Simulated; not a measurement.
System: N on a slab of content CoPtO₂.

The given structure:
```
CELL_PARAMETERS angstrom
2.81020 0.00000 0.00000
-1.40510 2.43370 0.00000
0.00000 0.00000 26.81150
ATOMIC_POSITIONS crystal
O 0.00000 0.00000 0.31703
Co 0.33333 0.66667 0.35295
O 0.66667 0.33333 0.38888
Pt 0.66667 0.33333 0.46296
O 0.66667 0.33333 0.53744
Co 0.00000 0.00000 0.57401
O 0.33333 0.66667 0.60987
Pt 0.33333 0.66667 0.68664
```

How it was computed, with an electronic-structure code: adsorption at several starting sites on a slab cut from the named crystal, one adsorbate a surface cell, the lower planes held, the adsorption energy counts from the clean slab and the free, spin-polarised adsorbate, negative where bound, plane waves with PAW datasets, Γ-centred k mesh. Level: PBEsol, no spin polarisation.

- crystal formula: CoPtO2
- crystal space group number: 166
- Miller index h: 0
- Miller index k: 0
- Miller index l: 1
- top plane: Pt
- bottom plane: O
- planes: 8
- surface cell: (1, 1)
- slab thickness as cut: 9.81 Å
- vacuum: 17 Å
- surface area: 6.839 Å²
- wave cutoff: 420 eV
- k mesh: 12×12×1
- occupations: Gaussian
- smearing width: 0.1 eV
- boundary: dipole corrected
- adsorbate: N

Sites are named by a rule of distances and placed in fractions of the cell vectors a and b; the slab's top layers relax too; key: 1 = top site at (0.33, 0.67); 2 = hollow site at (0.00, 0.00).

Predict the adsorption energy of each starting site.

Among these starts the lowest is no. 2, at −4.137 eV; no. 1 is 0.363 eV higher.

```csv
starting site,adsorption energy (eV),height over highest slab atom (Å),dipole change (e Å)
no. 1,-3.774,1.753,-0.069
no. 2,-4.137,1.139,-0.054
```

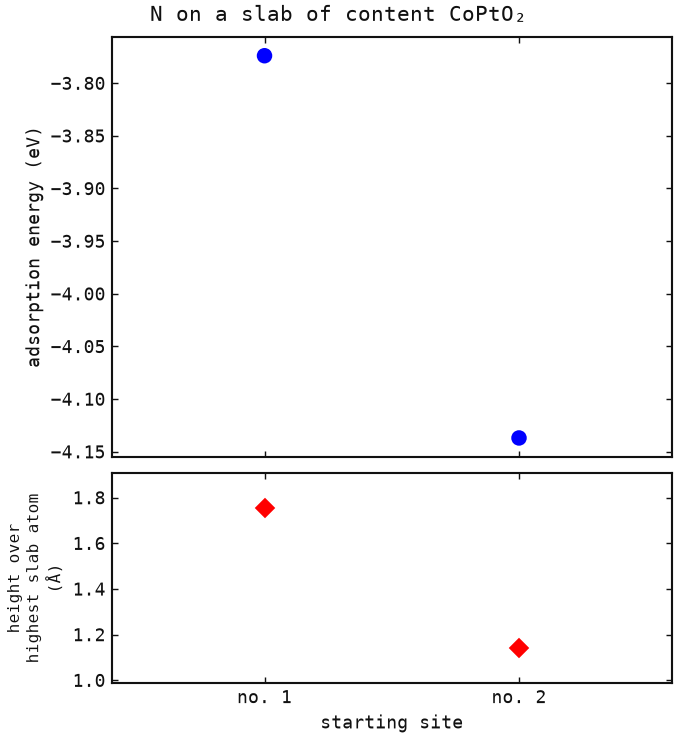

Limits of the calculation: no spin polarisation, a magnetic state may lie lower; xc potential rough in thin density.

Cost: 3 timed runs behind this (PBEsol relaxation; inputs of 8 to 9 atoms) needed 35 s to 2.4 min of wall time each, on 2 threads of Intel Xeon Platinum 8559C (Emerald Rapids) or Intel Xeon at 2.5 GHz (Skylake/Cascade Lake). Launch command: `dft run input.yaml --threads 2 --pin off --max-ram 5120MiB --backend cpu --events-out ev --progress --plain --runs-dir out`. The hosts were shared with other jobs. The program was a development build.
